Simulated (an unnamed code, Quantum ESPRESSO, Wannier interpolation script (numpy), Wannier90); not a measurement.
# GaFe3: anomalous Hall and Nernst conductivities from Wannier functions, part 2 of 3

Aim: the intrinsic anomalous Hall and Nernst conductivities of GaFe3, and how far they are converged.

Quantum ESPRESSO and Wannier90; PBE, plane waves, spinors with spin–orbit coupling; Wannier interpolation.

So far. Step 2 (SCF on spinors): The run ends ferromagnetic, in the typed pattern.

### Step 7. Check of the interpolation

Level of this step: PBE plane-wave DFT on spinors with spin-orbit coupling, PseudoDojo norm-conserving fully relativistic potentials; Wannier interpolation (Wannier90).

Before any sum the model is held against the path.

w.win reads:

```
(the same file with)
geninterp = true
```

On the command line:

```console
$ OMP_NUM_THREADS=1 postw90.x w > geninterp.out
```

The program printed:

```text
[excerpt: banners, tables of k-points and intermediate centres left out]
                                    SYSTEM
                                    ------
                              Lattice Vectors (Ang)
                    a_1     0.000000   2.891594   2.891594
                    a_2     2.891594   0.000000   2.891594
                    a_3     2.891594   2.891594   0.000000
                   Unit Cell Volume:      48.35506  (Ang^3)
                        Reciprocal-Space Vectors (Ang^-1)
                    b_1    -1.086457   1.086457   1.086457
                    b_2     1.086457  -1.086457   1.086457
                    b_3     1.086457   1.086457  -1.086457
 *----------------------------------------------------------------------------*
 |   Site       Fractional Coordinate          Cartesian Coordinate (Ang)     |
 +----------------------------------------------------------------------------+
 | ga   1   0.00000   0.00000   0.00000   |    0.00000   0.00000   0.00000    |
 | fe   1   0.50000   0.50000   0.50000   |    2.89159   2.89159   2.89159    |
 | fe   2   0.75000   0.75000   0.75000   |    4.33739   4.33739   4.33739    |
 | fe   3   0.25000   0.25000   0.25000   |    1.44580   1.44580   1.44580    |
 *----------------------------------------------------------------------------*
 *-------------------------------- POSTW90 -----------------------------------*
 |  Number of Wannier Functions               :                62             |
 |  Number of electrons per state             :                 1             |
 |  Scissor shift applied to conduction bands :             0.000             |
 |  Number of valence bands                   :       not defined             |
 |  Fermi energy (eV)                         :             0.000             |
[... cut ...]
 |  Global interpolation k-points defined     :                 F             |
 *----------------------------------------------------------------------------*
 *----------------------------------------------------------------------------*
 *------------------------Generic Band Interpolation--------------------------*
 |  Compute Properties at given k-points      :                 T             |
 |  Calculate band gradients                  :                 F             |
 |  Write data into a single file             :                 T             |
 *----------------------------------------------------------------------------*
 *---------------------------------- K-MESH ----------------------------------*
 +----------------------------------------------------------------------------+
 |                    Distance to Nearest-Neighbour Shells                    |
 |                    ------------------------------------                    |
 |          Shell             Distance (Ang^-1)          Multiplicity         |
 |          -----             -----------------          ------------         |
 +----------------------------------------------------------------------------+
 | The b-vectors are chosen automatically                                     |
 | The following shells are used:                       1                     |
 +----------------------------------------------------------------------------+
 |                        Shell   # Nearest-Neighbours                        |
 |                        -----   --------------------                        |
 |                          1               8                                 |
 +----------------------------------------------------------------------------+
 | Completeness relation is fully satisfied [Eq. (B1), PRB 56, 12847 (1997)]  |
 +----------------------------------------------------------------------------+
 |                  b_k Vectors (Ang^-1) and Weights (Ang^2)                  |
 |                  ----------------------------------------                  |
 |            No.         b_k(x)      b_k(y)      b_k(z)        w_b           |
 |            ---        --------------------------------     --------        |
 +----------------------------------------------------------------------------+
 |                           b_k Directions (Ang^-1)                          |
 |                           -----------------------                          |
 |            No.           x           y           z                         |
 |            ---        --------------------------------                     |
 +----------------------------------------------------------------------------+
 Reading restart information from file w.chk :
 written on   at 20:06:29 ... done
 *---------------------------------------------------------------------------*
 |                      Generic Band Interpolation routines                  |
 *---------------------------------------------------------------------------*
 |                                All done.                                  |
 *---------------------------------------------------------------------------*
 *===========================================================================*
 *===========================================================================*
 All done: postw90 exiting
```

Wannier model against the run's bands. The electronic bands at the labelled points (eV, zero at the Fermi level; # counts the bands kept):

| point | #22 | #23 | #24 | #25 | #26 | #27 | #28 | #29 |
| --- | --- | --- | --- | --- | --- | --- | --- | --- |
| Γ | -0.99 | -0.99 | 1.08 | 1.11 | 1.14 | 1.62 | 1.62 | 1.76 |
| X | -1.03 | -1.00 | -0.71 | -0.70 | -0.37 | -0.07 | -0.04 | 0.58 |
| U | -0.74 | -0.71 | -0.52 | -0.43 | -0.23 | -0.12 | 0.40 | 0.46 |
| K | -0.74 | -0.71 | -0.53 | -0.42 | -0.24 | -0.11 | 0.41 | 0.45 |
| Γ | -0.99 | -0.99 | 1.08 | 1.11 | 1.14 | 1.62 | 1.62 | 1.76 |
| L | -0.96 | -0.93 | -0.59 | -0.09 | 0.05 | 0.08 | 1.32 | 1.33 |

The same for DFT:

| point | #22 | #23 | #24 | #25 | #26 | #27 | #28 | #29 |
| --- | --- | --- | --- | --- | --- | --- | --- | --- |
| Γ | -0.99 | -0.99 | 1.08 | 1.11 | 1.14 | 1.62 | 1.62 | 1.76 |
| X | -1.03 | -1.00 | -0.71 | -0.70 | -0.37 | -0.07 | -0.04 | 0.58 |
| U | -0.74 | -0.70 | -0.52 | -0.42 | -0.22 | -0.12 | 0.45 | 0.49 |
| K | -0.74 | -0.70 | -0.52 | -0.41 | -0.23 | -0.11 | 0.46 | 0.48 |
| Γ | -0.99 | -0.99 | 1.08 | 1.11 | 1.14 | 1.62 | 1.62 | 1.76 |
| L | -0.96 | -0.93 | -0.59 | -0.09 | 0.05 | 0.08 | 1.32 | 1.33 |

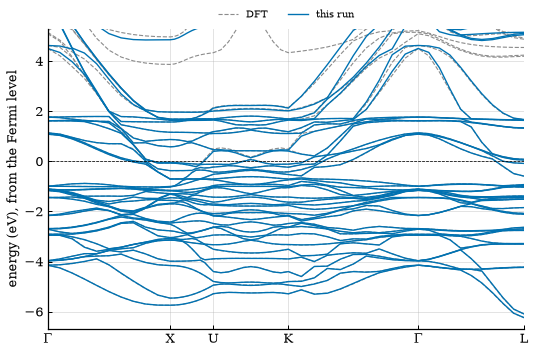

Electronic bands along the path; dashed: DFT.

Numbers from this step:

```
miss along the path near the Fermi energy, r.m.s.  : 0.0085 eV
miss along the path near the Fermi energy, largest : 0.1062 eV
```

### Step 8. Hall conductivity by postw90

postw90 sums the same curvature point by point at zero temperature, here on a coarse mesh as a check of size and sign.

w.win reads:

```
(the same file with)
berry = true
berry_task = ahc
berry_kmesh = 20 20 20
berry_curv_adpt_kmesh = 5
berry_curv_adpt_kmesh_thresh = 50
fermi_energy_min = 16.6816
fermi_energy_max = 18.6816
fermi_energy_step = 0.1
```

On the command line:

```console
$ OMP_NUM_THREADS=1 mpirun -n 8 postw90.x w > ahc.out
```

The program printed:

```text
[excerpt: banners, tables of k-points and intermediate centres left out]
                                    SYSTEM
                                    ------
                              Lattice Vectors (Ang)
                    a_1     0.000000   2.891594   2.891594
                    a_2     2.891594   0.000000   2.891594
                    a_3     2.891594   2.891594   0.000000
                   Unit Cell Volume:      48.35506  (Ang^3)
                        Reciprocal-Space Vectors (Ang^-1)
                    b_1    -1.086457   1.086457   1.086457
                    b_2     1.086457  -1.086457   1.086457
                    b_3     1.086457   1.086457  -1.086457
 *----------------------------------------------------------------------------*
 |   Site       Fractional Coordinate          Cartesian Coordinate (Ang)     |
 +----------------------------------------------------------------------------+
 | ga   1   0.00000   0.00000   0.00000   |    0.00000   0.00000   0.00000    |
 | fe   1   0.50000   0.50000   0.50000   |    2.89159   2.89159   2.89159    |
 | fe   2   0.75000   0.75000   0.75000   |    4.33739   4.33739   4.33739    |
 | fe   3   0.25000   0.25000   0.25000   |    1.44580   1.44580   1.44580    |
 *----------------------------------------------------------------------------*
 *-------------------------------- POSTW90 -----------------------------------*
 |  Number of Wannier Functions               :                62             |
 |  Number of electrons per state             :                 1             |
 |  Scissor shift applied to conduction bands :             0.000             |
 |  Number of valence bands                   :       not defined             |
 |  Fermi energy     :      21 steps from   16.682 to   18.682 eV             |
[... cut ...]
 ==========  -562.0467  -548.2526   -25.3653
 Fermi energy (ev):   17.6816
  Points triggering refinement:  108( 1.35%)
 AHC (S/cm)       x          y          z
 ==========  -630.6137  -646.2104    22.5178
 Fermi energy (ev):   17.7816
  Points triggering refinement:   49( 0.61%)
 AHC (S/cm)       x          y          z
 ==========  -352.0917  -352.5739    -5.3302
 Fermi energy (ev):   17.8816
  Points triggering refinement:   24( 0.30%)
 AHC (S/cm)       x          y          z
 ==========  -182.6177  -184.0890     0.4098
 Fermi energy (ev):   17.9816
  Points triggering refinement:   35( 0.44%)
 AHC (S/cm)       x          y          z
 ==========  -162.1037  -176.3278    -2.3439
 Fermi energy (ev):   18.0816
  Points triggering refinement:  162( 2.02%)
 AHC (S/cm)       x          y          z
 ==========   -89.1906   -92.6584   -10.2406
 Fermi energy (ev):   18.1816
  Points triggering refinement:    2( 0.03%)
 AHC (S/cm)       x          y          z
 ==========   -62.6830   -63.2820    -2.4464
 Fermi energy (ev):   18.2816
  Points triggering refinement:   12( 0.15%)
 AHC (S/cm)       x          y          z
 ==========   -22.1350   -20.4232     4.4391
 Fermi energy (ev):   18.3816
  Points triggering refinement:    8( 0.10%)
 AHC (S/cm)       x          y          z
 ==========    -6.1979    -7.0757    -0.3586
 Fermi energy (ev):   18.4816
  Points triggering refinement:    0( 0.00%)
 AHC (S/cm)       x          y          z
 ==========   -32.6653   -40.5487    -0.3444
 Fermi energy (ev):   18.5816
  Points triggering refinement:    8( 0.10%)
 AHC (S/cm)       x          y          z
 ==========   -27.6154   -27.4356    -1.5464
 Fermi energy (ev):   18.6816
  Points triggering refinement:   22( 0.28%)
 AHC (S/cm)       x          y          z
 ==========   -37.8558   -37.8802    -1.4125
 *===========================================================================*
 *===========================================================================*
 All done: postw90 exiting
```

T = 0 K, mesh [20, 20, 20]. The anomalous Hall conductivity by shift of the Fermi energy, zero at the Fermi energy typed for the model:

| shift of the Fermi energy (eV) | yz (S/cm) | zx (S/cm) | xy (S/cm) |
| --- | --- | --- | --- |
| -1.000 | -336 | -291 | 13.5 |
| -0.900 | -113 | -108 | 3 |
| -0.800 | -682 | -678 | -17 |
| -0.700 | -882 | -893 | 13.9 |
| -0.600 | -360 | -359 | -8.6 |
| -0.500 | -334 | -332 | -0.6 |
| -0.400 | -494 | -498 | -12.7 |
| -0.300 | -288 | -288 | 14.8 |
| -0.200 | -58.9 | -62.7 | -17.9 |
| -0.100 | -562 | -548 | -25.4 |
| 0.000 | -631 | -646 | 22.5 |
| 0.100 | -352 | -353 | -5.3 |
| 0.200 | -183 | -184 | 0.4 |
| 0.300 | -162 | -176 | -2.3 |
| 0.400 | -89.2 | -92.7 | -10.2 |
| 0.500 | -62.7 | -63.3 | -2.4 |
| 0.600 | -22.1 | -20.4 | 4.4 |
| 0.700 | -6.2 | -7.1 | -0.4 |
| 0.800 | -32.7 | -40.5 | -0.3 |
| 0.900 | -27.6 | -27.4 | -1.5 |
| 1.000 | -37.9 | -37.9 | -1.4 |

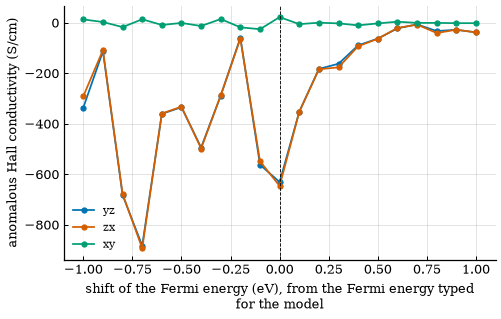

Anomalous Hall conductivity against shift of the Fermi energy.

The scan is centred on the Fermi energy typed for the model. At zero temperature and on this coarse mesh it is a rough check: at zero shift it gives (-631, -646, 22) S/cm, and the dense sum at 300 K, made further on, gives (-691, -691, 0) at a Fermi energy moved by -33 meV.

[end of part 2 of 3]

[Logs and program files are shortened in this print: banners, set-up blocks, solver, clock and traceback lines can be left out without a mark of their own.]

[Logs are printed without paths, hosts, clocks, repeated set-up lines and the standing remarks that a program may print on its own settings, such as how far it seeks lower states.]

[Hosts, paths, dates, database ids (printed as entryN), source tags and the programs' standing remarks are cut or masked in the printed files.]

[Where a cell is said to come from a database of computed structures, the database is the Materials Project.]

[Lattice constants of own cells that a recipe calls measured were typed without a cited source.]

[This study's Quantum ESPRESSO runs used version 7.5.]
